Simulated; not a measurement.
**Field-gradient calculation of Nb**

Nb (1 atom in the cell), computed with DFT, PBEsol, PAW with the program's default frozen-core files, scalar-relativistic, no spin polarisation.

The structure derives from an entry of the Crystallography Open Database. It belongs to a series of runs on one base structure; here: equal xy, yz and zx shear strains of +2 %, PAW files.

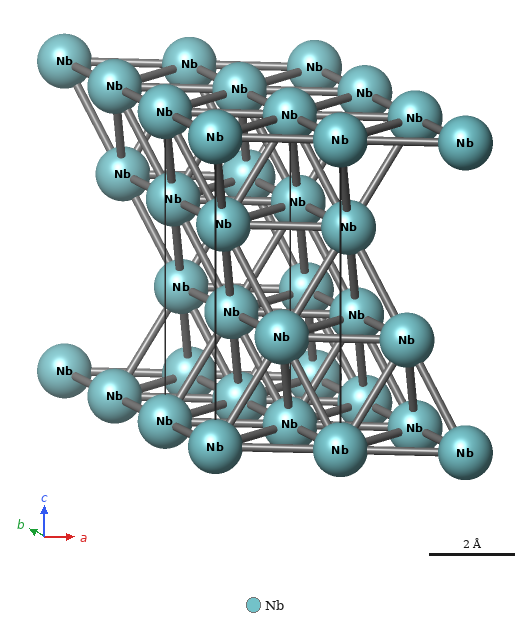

Figure 1. The input geometry (ball-and-stick view of the cell 3 times as large as that of the calculation, set on its symmetry axes, repeated 2 × 3 × 1, seen slightly off an axis).

**The input**
```yaml
crystal:
  lattice:
    - [0.0423, 2.13615, 2.13615]
    - [2.13615, 0.0423, 2.13615]
    - [2.13615, 2.13615, 0.0423]
  atoms:
    - { symbol: Nb, position: [0.0, 0.0, 0.0] }
kpoints:
  mp_grid: { grid: [13, 13, 13] }
scf:
  occupations: { method: fermi_dirac, width: 0.08 }
hamiltonian:
  xc: pbesol
  pseudopotentials: { kind: paw }
output:
  forces: true
  stress: true
  eigenvalues: true
  efg: { contact_densities: true }
  write_density: true
  write_potential: true
  elf: true
  volumetric_format: npy
```

Command:
```bash
dft run input.yaml --threads 1 --pin off --max-ram 3072MiB --backend cpu --events-out ev --progress --plain --runs-dir out
```

**Log**
```
Nb: output.efg is read without spin–orbit coupling, which moves field gradients at and beside such atoms by some per cent and up to a factor of two; PAW files take it under magnetization.noncollinear and magnetization.spin_orbit
Engine: dft, aarch64-unknown-linux-gnu
Pseudopotentials: kind: paw
Pseudopotential: Nb, paw, valence charge 13, recommended cutoff 420 eV (normal), Nb.paw
Functional definition: PBEsol
  exchange = pbesol_x
  correlation = pbesol_c
Crystal: 1 atoms, lattice volume = 18.916 Å³
Basis set: ecut = 420 eV, 345 PW (Γ), exchange–correlation on 48×48×48 points (8 copies of the dense FFT grid, shifted against one another)
Bands: 11, of which v1, the nominal top of the filled ones, is band 7 counted from 1 (6 counted from 0)
Symmetry: 12 space group operations
Space group: R-3m (ITA 166), of the structure as read, at distance tolerance 2.7e-5 Å
k-points: 231 of 2197
Non-local potential: Nb, projectors of the file, l = 0: 3, l = 1: 2, l = 2: 2, l = 3: 1
PAW form: soft (Blöchl's): semilocal exchange-correlation on the pseudo side does not see the compensation charge
PAW frozen core: Nb, regenerated for the run's functional, and the local potential with it (the file was generated under x = pbe(κ = 0.804, μ = 0.2195149727645171), c = pbe(β = 0.06672455060314922))
PAW one-centre angular grid: Nb, 590 points (default); XC on 64 Gauss nodes
Initial density: superposition of atomic densities (neutral atoms: chi_scale 0, normalization atom), corrected by the library's trained network
Initial wavefunctions: pseudopotential atomic-orbital guess
Functional: x = pbesol(κ = 0.804, μ = 0.12345679012345678), c = pbesol(β = 0.046)
SCF iter   1: F=—  HF=-4495.107308 eV  |F-HF|=—  |Δ(HF+E_count)|=         —  Δρ=4.12e-3  dr2=1.78e-3  ethr=1.77e-3  ⟨swp⟩=5.0  Hψ=14888  notcnv=0
preconditioner: auto → none  [metal: Δε(μ)=0.016 eV  Ē_g=7.074 eV  σ=0.080 eV  W_gap=0.05  n_scr=2 (ndim 8)  ℏωp=19.1 eV  f_vac=0.000  D(μ)=1.55/eV (n_scr^D=14)  sad-step TF]
SCF iter   2: F=—  HF=-4495.106966 eV  |F-HF|=—  |Δ(HF+E_count)|=   3.43e-4  Δρ=2.36e-3  dr2=5.28e-4  ethr=1.37e-5  ⟨swp⟩=1.9  Hψ=4884  notcnv=0
SCF iter   3: F=—  HF=-4495.106877 eV  |F-HF|=—  |Δ(HF+E_count)|=   8.87e-5  Δρ=2.31e-4  dr2=7.25e-6  ethr=4.07e-6  ⟨swp⟩=2.2  Hψ=3020  notcnv=0
SCF iter   4: F=—  HF=-4495.106876 eV  |F-HF|=—  |Δ(HF+E_count)|=   1.26e-6  Δρ=5.79e-5  dr2=2.32e-7  ethr=5.58e-8  ⟨swp⟩=2.1  Hψ=3946  notcnv=0
iter 5 did not close the SCF: its close was put off for the readings that it lacked (scf_convergence_deferred on its scf_iter line)
SCF iter   5: F=-4495.106876 eV  HF=-4495.106876 eV  |F-HF|=1.22e-8  |Δ(HF+E_count)|=   3.79e-8  Δρ=1.32e-5  dr2=2.42e-8  ethr=1.79e-9  ⟨swp⟩=2.3  Hψ=4090  notcnv=0
SCF iter   6: F=-4495.106876 eV  HF=-4495.106876 eV  |F-HF|=5.88e-10  |Δ(HF+E_count)|=   5.23e-9  Δρ=5.27e-6  dr2=1.72e-9  ethr=1.86e-10  ⟨swp⟩=4.7  Hψ=12293  notcnv=0
SCF 1 converged in 6 iterations: F = -4495.106876 eV  dr2 = 1.72e-9
  greatest PAW one-centre occupation: 0.998 electrons in one spin orbital (limit 2), on the Nb atom at site 0 (counted from 0), in its partial waves of l = 0
SCF converged after 6 iterations
Free energy (F): -4495.106876 eV
Harris-Foulkes:  -4495.106876 eV  (|F-HF|=5.88e-10)
Internal energy: -4495.073901 eV  (E = F + TS)
E sigma→0 (E₀):  -4495.090388 eV
Entropy (-TS):   -0.032975 eV (-32.975 meV/atom)
Fermi energy:    16.986977 eV
--- Per-component energies (eV) ---
  E_band       = -81.495748
  E_kinetic    = 393.365810
  E_local      = -723.525886  (includes V_loc(G=0)·N_el)
  E_nonlocal   = 121.306975
  E_hartree    = 223.829699
  E_xc         = -173.810336
  E_vxc        = -211.602010  (∫ρ·V_xc dr)
  E_paw        = -3017.619085  (= ΣΔE_a)
  E_vpaw       = -108.699591  (= ΣTr[D̂ρ^β])
  E_aug_tail   = 0.000007  (compensation charges beyond the density's cutoff)
  E_ewald      = -1318.809792
  E_core_change = 0.188709  (= ΣΔE_core)
  E_smearing   = -0.032975  (= −TS)
  E_closure    = -0.000000  (closes the sum)
  Σ components = -4495.106876   (vs F -4495.106876, Δ=0.00e0)
--- Forces (eV/Å), atoms counted from 1 ---
  atom   1  Nb     0.00000000     0.00000000     0.00000000
  max |Σ_I F_I| component: 1.23e-32 eV/Å
--- Stress (GPa, compression-positive) ---
       -6.673367       0.853080       0.853080
        0.853080      -6.673367       0.853080
        0.853080       0.853080      -6.673367
  P = ⅓ Tr σ = -6.6734 GPa (-66.734 kbar)
--- PAW observables at the nuclei: V_zz in 10²¹ V/m², potentials from the cell's mean, atoms counted from 1 ---
  atom   1  Nb V_zz =    -0.387340   η = 0.0000   by run symmetry: allowed
            electrostatic potential = -6143.738131 V   contact ρ = 540051.455106 e/Å³
--- Band table (eV; the first three rows and the last of 231) ---
  k-point 0: bands = ["-37.6698", "-13.1555", "-13.0795", "-13.0795", "10.8074", "16.8153", "17.2515", "17.2515", "19.6908", "19.6908", "28.7590"]
  k-point 1: bands = ["-37.6586", "-13.1790", "-13.1377", "-13.0898", "11.0282", "16.8765", "17.1130", "17.3677", "19.5870", "19.5979", "29.2035"]
  k-point 2: bands = ["-37.6276", "-13.3618", "-13.1778", "-13.1183", "11.6354", "16.6361", "17.1815", "17.6300", "19.4138", "19.4510", "30.1502"]
  k-point 230: bands = ["-37.4956", "-14.2272", "-13.2646", "-13.2202", "13.3860", "16.7117", "17.1835", "17.8031", "21.4498", "22.0559", "26.9040"]
```

**File rho_z.tsv**
```
# z_ang	rho[e/angstrom^3]
# format = dft-planar-average/11
# lattice	0.042300000	2.136150000	2.136150000
# lattice	2.136150000	0.042300000	2.136150000
# lattice	2.136150000	2.136150000	0.042300000
# sites	1
# site	41	0.000000000	0.000000000	0.000000000
0.000000	1.271895e0
0.125886	1.253310e0
0.251772	1.194134e0
0.377659	1.089548e0
0.503545	9.437971e-1
0.629431	7.748792e-1
0.755317	6.088208e-1
0.881203	4.683356e-1
1.007089	3.647528e-1
1.132976	2.975304e-1
1.258862	2.589272e-1
1.384748	2.398676e-1
1.510634	2.341834e-1
1.636520	2.398676e-1
1.762407	2.589272e-1
1.888293	2.975304e-1
2.014179	3.647528e-1
2.140065	4.683356e-1
2.265951	6.088208e-1
2.391838	7.748792e-1
2.517724	9.437971e-1
2.643610	1.089548e0
2.769496	1.194134e0
2.895382	1.253310e0
```

**File v_z.tsv**
```
# z_ang	v_es[eV]	v_tot[eV]
# format = dft-planar-average/11
# xc	pbesol
# density_cutoff_ev	1680
# datasets	Nb=:simpson_from_first_knot:soft:shift=-741135
# lattice	0.042300000	2.136150000	2.136150000
# lattice	2.136150000	0.042300000	2.136150000
# lattice	2.136150000	2.136150000	0.042300000
# sites	1
# site	41	0.000000000	0.000000000	0.000000000
0.000000	-4.693076e0	-1.939290e1
0.125886	-4.276943e0	-1.890236e1
0.251772	-3.062413e0	-1.746294e1
0.377659	-1.146484e0	-1.517200e1
0.503545	1.320390e0	-1.219532e1
0.629431	4.142498e0	-8.764645e0
0.755317	7.086527e0	-5.164629e0
0.881203	9.899047e0	-1.709579e0
1.007089	1.234292e1	1.303426e0
1.132976	1.424606e1	3.652853e0
1.258862	1.553858e1	5.233725e0
1.384748	1.625349e1	6.082875e0
1.510634	1.647643e1	6.338682e0
1.636520	1.625349e1	6.082875e0
1.762407	1.553858e1	5.233725e0
1.888293	1.424606e1	3.652853e0
2.014179	1.234292e1	1.303426e0
2.140065	9.899047e0	-1.709579e0
2.265951	7.086527e0	-5.164629e0
2.391838	4.142498e0	-8.764645e0
2.517724	1.320390e0	-1.219532e1
2.643610	-1.146484e0	-1.517200e1
2.769496	-3.062413e0	-1.746294e1
2.895382	-4.276943e0	-1.890236e1
```

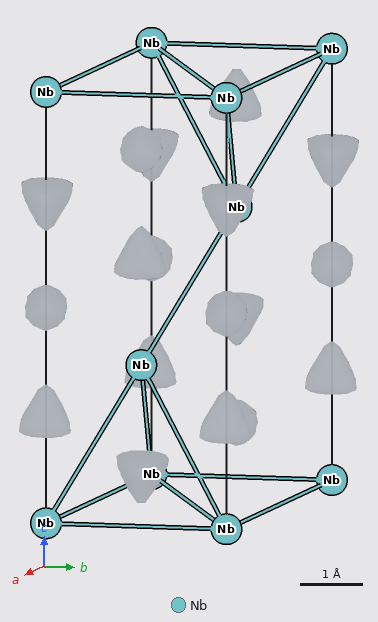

Figure 2. Isosurface of the electron localisation function at 0.5 (grey), seen at an oblique angle. Only the valence region is drawn (cores and ρ < 0.01 e/Å³ removed). Sticks mark near contacts. The outline is the cell set on symmetry axes. Along the contacts the grid gives the following. Nb–Nb (2.96 Å): the ELF is about 0.25 at the midpoint; no localised pair between them. Nb–Nb (3.02 Å): the ELF is about 0.25 at the midpoint (no shared electron pair). The fields are those of the smooth PAW valence density.

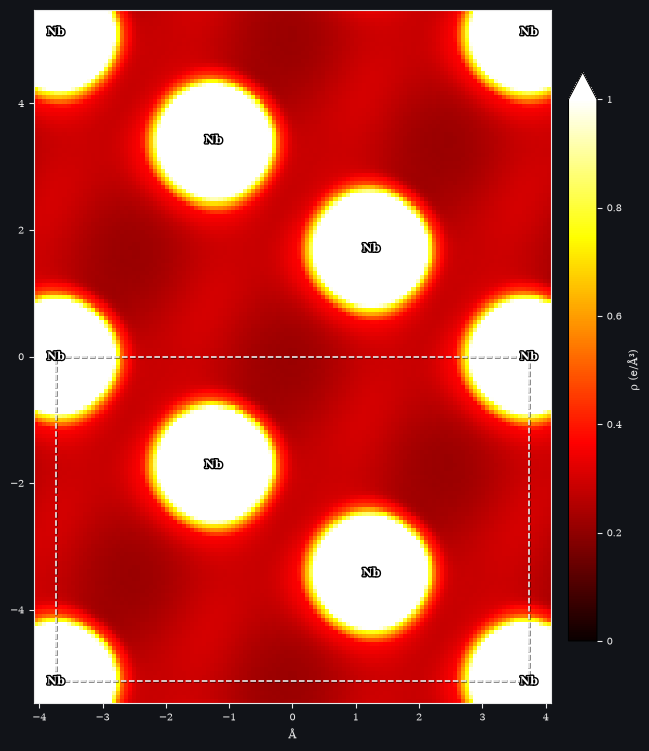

Figure 3. Valence pseudo-density on the (110) plane of the conventional cell. Atoms in the plane: Nb. Nb–Nb (3.02 Å): ρ at the midpoint is about 0.24 e/Å³. Away from the nuclei the density in this plane falls to 0.16 e/Å³ at its lowest.

**Key numbers**

| quantity | value |
| --- | --- |
| outcome | converged |
| space group (tolerance 0.01 Å) | R-3m (166) |
| electrons treated | 13 |
| free energy | −4495.1069 eV |
| Fermi energy | 16.987 eV |
| pressure | −6.67 GPa |
| field gradient V_zz (10²¹ V/m²) | Nb −0.39 |
| largest force (length of the vector) | under 0.001 eV/Å |
| hardware | 1 thread of Arm Neoverse V1, 112 GiB of memory available, shared host |
| wall time | 5.4 s |
| peak memory | 0.37 GiB |

**Notes**

The program warns: the field gradients leave out spin–orbit coupling. The cell is under a tension of 6.7 GPa at this level, so it is not at its equilibrium volume.
